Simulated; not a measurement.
# Geometry relaxation, with input and output: Al₂O₃

Al₂O₃ (R3m, 5 atoms in the cell), computed with DFT r2SCAN, scalar-relativistic, plane waves, PAW, no spin polarisation.

The structure derives from a Materials Project entry. It belongs to a series of runs on one base structure; here: the database's cell, atoms relaxed.

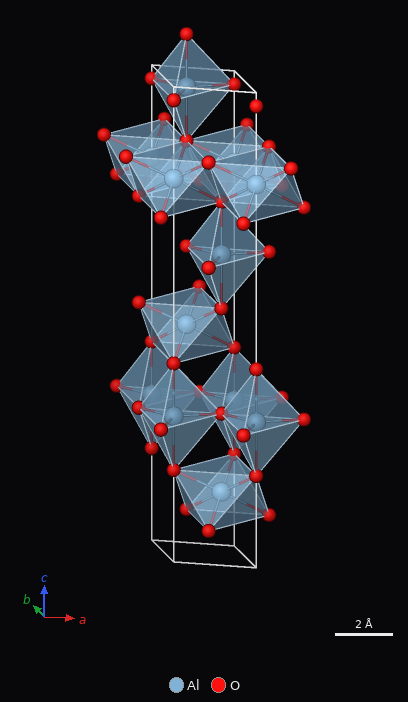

**Figure 1.** The structure as given in the input (polyhedral view of the cell 3 times as large as that of the calculation, set on its symmetry axes, seen slightly off an axis; polyhedra are completed across the faces of the cell).

The input
```yaml
crystal:
  lattice:
    - [1.500843248, 0.8665122532, 5.76671378]
    - [-1.500843248, 0.8665122532, 5.76671378]
    - [0.0, -1.7330245065, 5.76671378]
  atoms:
    - { symbol: Al, position: [0.80706128, 0.80706128, 0.80706128] }
    - { symbol: Al, position: [0.30673961, 0.30673961, 0.30673961] }
    - { symbol: O, position: [0.97182741, 0.97182741, 0.97182741] }
    - { symbol: O, position: [0.41787587, 0.41787587, 0.41787587] }
    - { symbol: O, position: [0.19349481, 0.19349481, 0.19349481] }
basis:
  ecutwfc: 500
kpoints:
  mp_grid: { grid: [12, 12, 12] }
hamiltonian:
  xc: r2scan
scf:
  occupations: { method: gaussian, width: 0.02 }
output:
  forces: true
  stress: true
  eigenvalues: true
  write_density: true
  write_potential: true
  elf: true
  volumetric_format: npy
relax:
  adjacent_minimum: "off"
  f_tol: 0.01
  max_steps: 40
```

Hardware: 1 thread of Arm Neoverse V2, 24 GiB of memory available, shared host.

Run as:
```bash
dft run input.yaml --threads 1 --pin off --max-ram 2560MiB --backend cpu --events-out ev --progress --plain --runs-dir out
```

Log
```
Warning: output.stress: scf.convergence.dr2_threshold = 1e-7 eV (the SCF's general default) is looser than the 5e-10 eV advised for a printed stress (1e-10 eV for each atom of the cell: 5). What an SCF threshold leaves in a stress goes as its square root, and in the free energy as the threshold itself, and one threshold admits the most on a small cell: of the crystals measured, under no hybrid functional and no lock of the moments, on runs that ended without the residual-converged pass, on stresses that held no estimate of that error, the worst erred by over 100 MPa in a component at 1e-7 eV an atom and by under 5 at 1e-10. Every solve of this run answers to scf.convergence.dr2_threshold, and the tensor of one is reported: a single SCF on the reported geometry and on this run's grids (its basis.xc_grid and basis.ecutrho_ratio typed), with scf.convergence.dr2_threshold at 5e-10 eV or tighter, prints it and tightens no other solve. Else set scf.convergence.dr2_threshold to 5e-10 eV or tighter. The threshold is an SCF's pass mark: one that does not reach it within its budget of iterations ends unconverged, or closes short of it on a stop that the run arms, and scf.convergence.dr2_threshold's page says what that costs each kind of run
basis.fft_grid_basis auto: the FFT boxes are laid along the combinations [[1, -1, 0], [0, 1, 0], [0, -1, 1]] of the cell's own vectors, 3.002, 6.021 and 3.002 Å long. The dense box has 24×45×24 points. Along the cell's own vectors, as sized, it would have 45×45×45, 3.52 times as many. Of the 6 symmetry operations that the crystal satisfies within crystal.symmetry.tolerance (time reversal apart; of a slab, those that keep its plane) the dense box along the cell's own vectors carries 6, and the one as laid loses 4 of those. basis.fft_grid_basis: typed keeps the cell's own vectors: state it where this run's energies or levels are differenced outside the engine with another run's, or held beside a run that keeps those vectors. Those combinations have planes normal to reciprocal vector 3, as the cell's own vectors have. Each planar average written beside output.write_density, output.write_potential has a row for each plane of the box: 24. The volumetric files lie along those combinations, not along the cell's own vectors: a cube or XSF file states them, and fields.json those of NumPy files.
Engine: dft, aarch64-unknown-linux-gnu
Pseudopotentials: kind: paw
Pseudopotential: Al, paw, valence charge 3, recommended cutoff 500 eV (meta_gga), Al.paw
Pseudopotential: O, paw, valence charge 6, recommended cutoff 500 eV (meta_gga), O.paw
Functional definition: r2SCAN
  parameter k0 = 0.174
  parameter k1 = 0.065
  parameter a1 = 4.9479
  exchange = r2scan_x(k0 = k0, k1 = k1, a1 = a1)
  correlation = r2scan_c
Crystal: 5 atoms, lattice volume = 44.998 Å³
Basis set: ecut = 500 eV, 1167 PW (Γ), FFT grids on a1−a2, a2, −a2+a3, exchange–correlation on 96×180×96 points (64 copies of the dense FFT grid, shifted against one another)
Bands: 17, of which v1, the nominal top of the filled ones, is band 12 counted from 1 (11 counted from 0)
Symmetry: 6 space group operations
Space group: R3m (ITA 160), of the structure as read, at distance tolerance 3.6e-5 Å
k-points: 189 of 1728 (time reversal used)
Non-local potential: Al, projectors of the file, l = 0: 2, l = 1: 2, l = 2: 1
Non-local potential: O, projectors of the file, l = 0: 2, l = 1: 2, l = 2: 1
PAW form: soft (Blöchl's): semilocal exchange-correlation on the pseudo side does not see the compensation charge
PAW frozen core: Al, regenerated for the run's functional (the file was generated under x = pbe(κ = 0.804, μ = 0.2195149727645171), c = pbe(β = 0.06672455060314922))
PAW frozen core: O, regenerated for the run's functional (the file was generated under x = pbe(κ = 0.804, μ = 0.2195149727645171), c = pbe(β = 0.06672455060314922))
PAW one-centre angular grid: Al, 302 points (default); XC on 160 Gauss nodes
PAW one-centre angular grid: O, 302 points (default); XC on 160 Gauss nodes
Initial density: superposition of atomic densities (neutral atoms: chi_scale 0, normalization atom), corrected by the library's trained network
Initial wavefunctions: pseudopotential atomic-orbital guess
Functional: x = r2scan, c = r2scan; τ floored in thin density (d = 2e-4 eV/Å³)
SCF iter   1: F=—  HF=-2794.552297 eV  |F-HF|=—  |Δ(HF+E_count)|=         —  Δρ=9.19e-3  dr2=3.99e-2  dr2_τ=3.22e-1  ethr=1.77e-3  ⟨swp⟩=6.3  Hψ=19410  notcnv=0
preconditioner: auto → none  [insulator: Δε(μ)=5.097 eV  Ē_g=18.158 eV  σ=0.020 eV  W_gap=1.00  n_scr=10 (ndim 8)  ℏωp=27.1 eV  f_vac=0.000  D(μ)=0.00/eV (n_scr^D=0)  ε∞_Penn≈3.2]
SCF iter   2: F=—  HF=-2794.780756 eV  |F-HF|=—  |Δ(HF+E_count)|=   2.28e-1  Δρ=5.57e-3  dr2=5.33e-3  dr2_τ=1.29e-3  ethr=1.66e-4  ⟨swp⟩=3.0  Hψ=8482  notcnv=0  defer=189
SCF iter   3: F=—  HF=-2794.780550 eV  |F-HF|=—  |Δ(HF+E_count)|=   2.06e-4  Δρ=2.24e-3  dr2=1.11e-3  dr2_τ=1.51e-4  ethr=2.22e-5  ⟨swp⟩=2.9  Hψ=5704  notcnv=0  defer=189
SCF iter   4: F=—  HF=-2794.780520 eV  |F-HF|=—  |Δ(HF+E_count)|=   3.06e-5  Δρ=1.18e-3  dr2=5.18e-4  dr2_τ=7.63e-5  ethr=4.63e-6  ⟨swp⟩=2.0  Hψ=5519  notcnv=0  defer=189
SCF iter   5: F=—  HF=-2794.780380 eV  |F-HF|=—  |Δ(HF+E_count)|=   1.40e-4  Δρ=1.23e-4  dr2=4.60e-6  dr2_τ=5.18e-7  ethr=2.16e-6  ⟨swp⟩=2.5  Hψ=4889  notcnv=0  defer=189
SCF iter   6: F=-2794.780378 eV  HF=-2794.780379 eV  |F-HF|=8.51e-7  |Δ(HF+E_count)|=   4.19e-7  Δρ=6.63e-5  dr2=1.59e-6  dr2_τ=1.56e-7  ethr=1.04e-8  ⟨swp⟩=13.4  Hψ=28142  notcnv=0
SCF 1 converged in 6 iterations: F = -2794.780378 eV  dr2 = 1.59e-6
  Residual-converged pass: ⟨swp⟩=1.0  Hψ=3978  notcnv=0  max |occ|·‖R‖ = 7.1e-9 eV (tolerance 1.0e-8 eV)  dr2=1.59e-6  dr2_τ=1.56e-7  dr2_onsite=9.85e-8  max |Δocc| = 0.0e0
  greatest PAW one-centre occupation: 0.873 electrons in one spin orbital (limit 2), on the O atom at site 2 (counted from 0), in its partial waves of l = 0
relax step   1: F+E_penalty+E_count = -2794.78037836 eV  Δ(F+E_penalty+E_count) = +0.000e0 eV  max|allowed force component| = 2.299e-2 eV/Å  Δτ_max = 0.0000 Å  (6 SCF iters, dr2 threshold 2.50e-6 eV, accepted)
Initial density: handed on by an earlier stage of this run
Initial wavefunctions: those handed on with the density
iter 1 solved again at ethr=1.32e-8 eV; its pass at ethr=3.10e-3 eV (dr2=3.16e-6 eV) is discarded
SCF iter   1: F=—  HF=-2794.780399 eV  |F-HF|=—  |Δ(HF+E_count)|=         —  Δρ=9.00e-5  dr2=3.39e-6  dr2_τ=2.61e-5  ethr=1.32e-8  ⟨swp⟩=1.8  Hψ=11428  notcnv=0  defer=53
preconditioner: auto → none  [insulator: Δε(μ)=5.086 eV  Ē_g=18.034 eV  σ=0.020 eV  W_gap=1.00  n_scr=10 (ndim 8)  ℏωp=27.1 eV  f_vac=0.000  D(μ)=0.00/eV (n_scr^D=0)  ε∞_Penn≈3.3]
SCF iter   2: F=—  HF=-2794.780400 eV  |F-HF|=—  |Δ(HF+E_count)|=   9.10e-7  Δρ=4.20e-5  dr2=3.49e-7  dr2_τ=6.66e-8  ethr=1.32e-8  ⟨swp⟩=2.1  Hψ=4672  notcnv=0  defer=53
SCF iter   3: F=-2794.780400 eV  HF=-2794.780400 eV  |F-HF|=1.47e-8  |Δ(HF+E_count)|=   3.87e-8  Δρ=1.82e-5  dr2=6.26e-8  dr2_τ=9.90e-9  ethr=4.17e-10  ⟨swp⟩=10.5  Hψ=20234  notcnv=0
SCF 2 converged in 3 iterations: F = -2794.780400 eV  dr2 = 6.26e-8
relax step   2: F+E_penalty+E_count = -2794.78039955 eV  Δ(F+E_penalty+E_count) = -2.119e-5 eV  max|allowed force component| = 1.459e-2 eV/Å  Δτ_max = 0.0006 Å  (3 SCF iters, accepted)
SCF iter   1: F=—  HF=-2794.780411 eV  |F-HF|=—  |Δ(HF+E_count)|=         —  Δρ=9.21e-5  dr2=3.62e-6  dr2_τ=2.56e-5  ethr=1.61e-7  ⟨swp⟩=2.0  Hψ=8816  notcnv=0  defer=96
preconditioner: auto → none  [insulator: Δε(μ)=5.086 eV  Ē_g=18.033 eV  σ=0.020 eV  W_gap=1.00  n_scr=10 (ndim 8)  ℏωp=27.1 eV  f_vac=0.000  D(μ)=0.00/eV (n_scr^D=0)  ε∞_Penn≈3.3]
SCF iter   2: F=—  HF=-2794.780412 eV  |F-HF|=—  |Δ(HF+E_count)|=   3.54e-7  Δρ=4.58e-5  dr2=5.21e-7  dr2_τ=6.56e-8  ethr=1.51e-8  ⟨swp⟩=2.9  Hψ=6886  notcnv=0  defer=94
SCF iter   3: F=—  HF=-2794.780412 eV  |F-HF|=—  |Δ(HF+E_count)|=   1.91e-8  Δρ=2.38e-5  dr2=1.15e-7  dr2_τ=1.86e-8  ethr=4.17e-10  ⟨swp⟩=10.8  Hψ=22725  notcnv=0
SCF iter   4: F=-2794.780412 eV  HF=-2794.780412 eV  |F-HF|=6.39e-10  |Δ(HF+E_count)|=   1.19e-8  Δρ=7.58e-6  dr2=8.78e-9  dr2_τ=2.05e-9  ethr=4.17e-10  ⟨swp⟩=7.2  Hψ=17091  notcnv=0
SCF 3 converged in 4 iterations: F = -2794.780412 eV  dr2 = 8.78e-9
relax step   3: F+E_penalty+E_count = -2794.78041161 eV  Δ(F+E_penalty+E_count) = -1.206e-5 eV  max|allowed force component| = 1.094e-2 eV/Å  Δτ_max = 0.0006 Å  (4 SCF iters, accepted)
SCF iter   1: F=—  HF=-2794.780422 eV  |F-HF|=—  |Δ(HF+E_count)|=         —  Δρ=1.17e-4  dr2=4.76e-6  dr2_τ=4.55e-5  ethr=3.64e-7  ⟨swp⟩=2.0  Hψ=9255  notcnv=0  defer=189
SCF iter   2: F=—  HF=-2794.780421 eV  |F-HF|=—  |Δ(HF+E_count)|=   1.51e-7  Δρ=5.67e-5  dr2=7.88e-7  dr2_τ=7.82e-8  ethr=1.98e-8  ⟨swp⟩=2.8  Hψ=7014  notcnv=0  defer=189
SCF iter   3: F=—  HF=-2794.780421 eV  |F-HF|=—  |Δ(HF+E_count)|=   2.33e-8  Δρ=2.63e-5  dr2=2.27e-7  dr2_τ=3.02e-8  ethr=3.28e-9  ⟨swp⟩=2.5  Hψ=5074  notcnv=0  defer=189
SCF iter   4: F=-2794.780421 eV  HF=-2794.780421 eV  |F-HF|=4.89e-9  |Δ(HF+E_count)|=   4.13e-8  Δρ=9.44e-6  dr2=1.64e-8  dr2_τ=2.94e-9  ethr=4.17e-10  ⟨swp⟩=11.5  Hψ=20550  notcnv=0
SCF 4 converged in 4 iterations: F = -2794.780421 eV  dr2 = 1.64e-8
relax step   4: F+E_penalty+E_count = -2794.78042136 eV  Δ(F+E_penalty+E_count) = -9.751e-6 eV  max|allowed force component| = 5.884e-3 eV/Å  Δτ_max = 0.0010 Å  (4 SCF iters, accepted)
iter 1 solved again at ethr=6.84e-11 eV; its pass at ethr=3.10e-3 eV (dr2=1.64e-8 eV) is discarded
SCF iter   1: F=—  HF=-2794.780421 eV  |F-HF|=—  |Δ(HF+E_count)|=         —  Δρ=9.44e-6  dr2=1.64e-8  dr2_τ=2.94e-9  ethr=6.84e-11  ⟨swp⟩=1.0  Hψ=16081  notcnv=0
SCF iter   2: F=-2794.780421 eV  HF=-2794.780421 eV  |F-HF|=1.50e-9  |Δ(HF+E_count)|=  8.18e-10  Δρ=4.62e-6  dr2=4.33e-9  dr2_τ=8.31e-10  ethr=6.84e-11  ⟨swp⟩=7.0  Hψ=16071  notcnv=0
SCF 5 converged in 2 iterations: F = -2794.780421 eV  dr2 = 4.33e-9
```

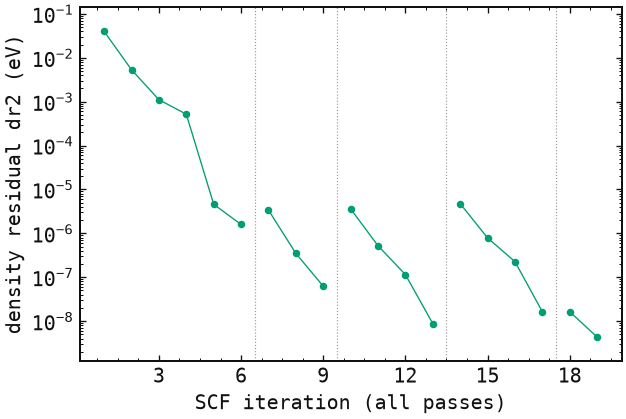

**Figure 2.** Convergence of the self-consistent field: density residual dr2 against the SCF iteration. Dotted lines part the SCF passes that the log prints in full.

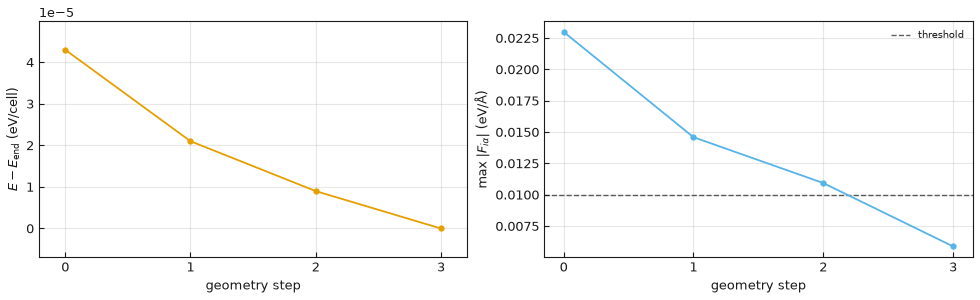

**Figure 3.** Progress of the relaxation, step by step (the first geometry is step 0 here and step 1 in the log). Over 3 geometry steps the energy falls by next to nothing (0.0 meV per cell of the calculation). The largest force component goes from 0.023 to 0.0059 eV/Å. The atoms keep their places (all moves are under 0.005 Å). The cell stays as it was. The space group stays R3m (No. 160). (Atoms are counted from 1 in the order of the input.)

```
SCF converged after 2 iterations
Free energy (F): -2794.780421 eV
Harris-Foulkes:  -2794.780421 eV  (|F-HF|=1.50e-9)
Internal energy: -2794.780421 eV  (E = F + TS)
E sigma→0 (E₀):  -2794.780421 eV
Fermi energy:    9.998655 eV
--- Per-component energies (eV) ---
  E_band       = 3.854698
  E_kinetic    = 594.573037
  E_local      = -1038.005387  (includes V_loc(G=0)·N_el)
  E_nonlocal   = 159.690010
  E_hartree    = 386.403343
  E_xc         = -299.862577
  E_vxc        = -388.426318  (∫ρ·V_xc dr)
  E_paw        = -1428.388341  (= ΣΔE_a)
  E_vpaw       = -120.448256  (= ΣTr[D̂ρ^β])
  E_aug_tail   = 0.003307  (compensation charges beyond the density's cutoff)
  E_vtau       = 23.661665  (kinetic-family band-sum trace: ∫τ·v_τ [+ j·A + Jᵃ·Aᵃ] dr)
  E_ewald      = -1168.977775
  E_core_change = -0.216039  (= ΣΔE_core)
  E_smearing   = -0.000000  (= −TS)
  E_closure    = -0.000000  (closes the sum)
  Σ components = -2794.780421   (vs F -2794.780421, Δ=0.00e0)
--- Forces (eV/Å), atoms counted from 1 ---
  atom   1  Al    -0.00000000    -0.00000000     0.00569800
  atom   2  Al     0.00000000     0.00000000    -0.00445741
  atom   3  O      0.00000000    -0.00000000     0.00280091
  atom   4  O     -0.00000000     0.00000000    -0.00501979
  atom   5  O      0.00000000    -0.00000000     0.00037264
  max |Σ_I F_I| component: 6.06e-4 eV/Å
--- Stress (GPa, compression-positive) ---
        0.480189       0.000000       0.000000
        0.000000       0.480189      -0.000000
        0.000000      -0.000000       1.046094
  P = ⅓ Tr σ = 0.6688 GPa (6.688 kbar)
--- Band table (eV; the first three rows and the last of 189) ---
  k-point 0: bands = ["-13.3692", "-11.6013", "-10.4565", "2.3841", "2.9328", "3.4763", "3.4763", "5.5064", "5.5064", "6.4294", "6.4294", "7.4558", "12.5415", "16.0665", "16.2178", "21.0586", "21.0586"]
  k-point 1: bands = ["-13.2990", "-11.5627", "-10.4291", "2.1830", "2.8839", "3.4324", "3.4965", "5.3877", "5.4214", "6.1573", "6.4344", "7.3574", "12.9439", "16.2810", "16.4193", "20.7733", "21.2834"]
  k-point 2: bands = ["-13.0990", "-11.4527", "-10.3601", "1.7093", "2.6714", "3.3160", "3.4905", "4.9767", "5.2105", "5.7565", "6.4302", "7.1063", "13.8498", "16.5722", "17.0774", "20.2041", "20.8490"]
  k-point 188: bands = ["-13.1293", "-12.2070", "-10.0333", "1.3299", "3.4615", "3.4615", "5.3155", "5.5810", "5.5810", "5.6476", "6.3682", "6.3682", "13.9803", "14.7848", "16.0783", "20.9747", "20.9747"]
--- Relaxed structure (4 steps of the walk, 4 accepted, 0 SCFs on fresh bases) ---
  F+E_penalty+E_count = -2794.78042136 eV   max|allowed force component| = 5.884e-3 eV/Å
  atoms:
    - { symbol: Al, position: [0.8069569328795931, 0.8069569328795931, 0.8069569328795931] }
    - { symbol: Al, position: [0.30667234068498955, 0.30667234068498955, 0.30667234068498955] }
    - { symbol: O, position: [0.9719329625976025, 0.9719329625976025, 0.9719329625976024] }
    - { symbol: O, position: [0.41788165377057324, 0.41788165377057324, 0.41788165377057324] }
    - { symbol: O, position: [0.19355509006724217, 0.19355509006724217, 0.1935550900672422] }
```

Trajectory as extended XYZ (Å, eV, eV/Å), 4 frames, from step=1 to step=4
```
5
Lattice="1.5008 0.8665 5.7667 -1.5008 0.8665 5.7667 0.0000 -1.7330 5.7667" Properties=species:S:1:pos:R:3:forces:R:3 step=1 energy=-2794.78038
Al    0.0000    0.0000   13.9623    0.0000   0.0000  -0.0231
Al    0.0000    0.0000    5.3066    0.0000   0.0000  -0.0014
O     0.0000    0.0000   16.8128    0.0000   0.0000   0.0097
O     0.0000    0.0000    7.2293    0.0000   0.0000  -0.0085
O     0.0000    0.0000    3.3475    0.0000   0.0000   0.0228
5
Lattice="1.5008 0.8665 5.7667 -1.5008 0.8665 5.7667 0.0000 -1.7330 5.7667" Properties=species:S:1:pos:R:3:forces:R:3 step=2 energy=-2794.78040
Al    0.0000    0.0000   13.9617    0.0000   0.0000  -0.0134
Al    0.0000    0.0000    5.3067    0.0000   0.0000  -0.0072
O     0.0000    0.0000   16.8134    0.0000   0.0000   0.0048
O     0.0000    0.0000    7.2290    0.0000   0.0000   0.0007
O     0.0000    0.0000    3.3477    0.0000   0.0000   0.0145
5
Lattice="1.5008 0.8665 5.7667 -1.5008 0.8665 5.7667 0.0000 -1.7330 5.7667" Properties=species:S:1:pos:R:3:forces:R:3 step=3 energy=-2794.78041
Al    0.0000    0.0000   13.9611    0.0000   0.0000  -0.0018
Al    0.0000    0.0000    5.3065    0.0000   0.0000  -0.0111
O     0.0000    0.0000   16.8139    0.0000   0.0000   0.0032
O     0.0000    0.0000    7.2288    0.0000   0.0000   0.0072
O     0.0000    0.0000    3.3482    0.0000   0.0000   0.0018
5
Lattice="1.5008 0.8665 5.7667 -1.5008 0.8665 5.7667 0.0000 -1.7330 5.7667" Properties=species:S:1:pos:R:3:forces:R:3 step=4 energy=-2794.78042
Al    0.0000    0.0000   13.9605    0.0000   0.0000   0.0057
Al    0.0000    0.0000    5.3055    0.0000   0.0000  -0.0044
O     0.0000    0.0000   16.8146    0.0000   0.0000   0.0028
O     0.0000    0.0000    7.2294    0.0000   0.0000  -0.0051
O     0.0000    0.0000    3.3485    0.0000   0.0000   0.0003
```

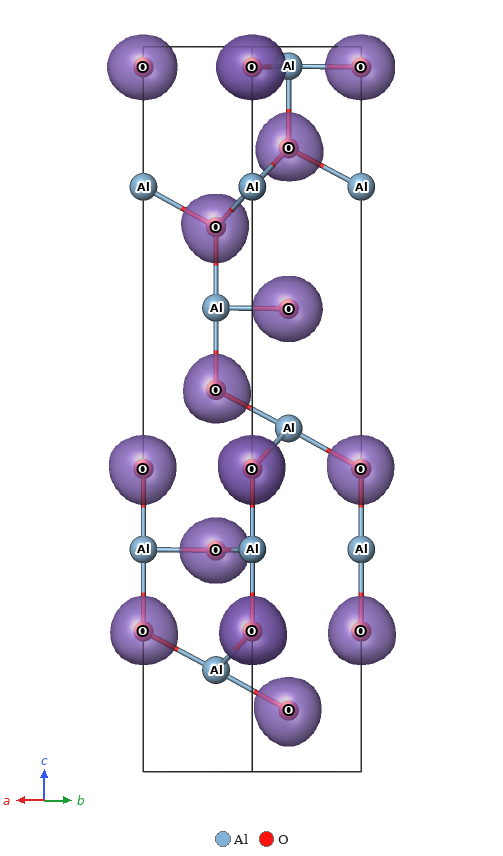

**Figure 4.** Isosurface of the valence charge density (pseudo) at 0.8 e/Å³ (purple), seen along [110]. Sticks mark near contacts. The outline is the cell set on symmetry axes. At this value the density breaks into separate islands; it holds about 65 % of the electrons treated as valence. It is pinched off along the Al–O (1.73 Å), Al–O (1.92 Å) and Al–O (1.98 Å) contacts. On the grid the lowest density along these lines, outside the cores, is 0.63 e/Å³ (Al–O, 1.73 Å), 0.46 e/Å³ (Al–O, 1.92 Å) and 0.41 e/Å³ (Al–O, 1.98 Å). Core electrons are frozen (PAW), so the fields are smoothed inside the atomic spheres.

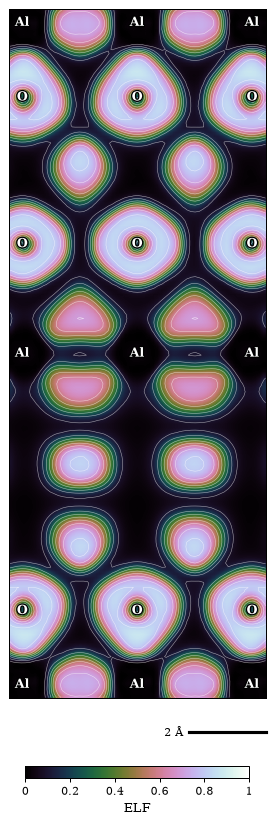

**Figure 5.** Electron localisation function on the (100) plane of the conventional cell. Al–O (1.92 Å): the ELF is about 0.80 at the midpoint. Al–O (1.96 Å): the ELF is about 0.80 at the midpoint.

Key numbers

- outcome: converged
- space group (tolerance 0.01 Å): R3m (160)
- electrons treated: 24
- free energy: −2794.7804 eV
- Fermi energy: 9.999 eV
- gap on the k-point mesh: 5.09 eV
- pressure: 0.67 GPa
- final volume: 45.00 Å³
- largest force (length of the vector) at the end: 0.006 eV/Å
- final cell: a = 6.021 Å, b = 6.021 Å, c = 6.021 Å, α = 28.87°, β = 28.87°, γ = 28.87°
- wall time: 2.2 min
- peak memory: 0.65 GiB

Remarks

Warnings of the run: the SCF threshold is looser than advised for the printed stress.
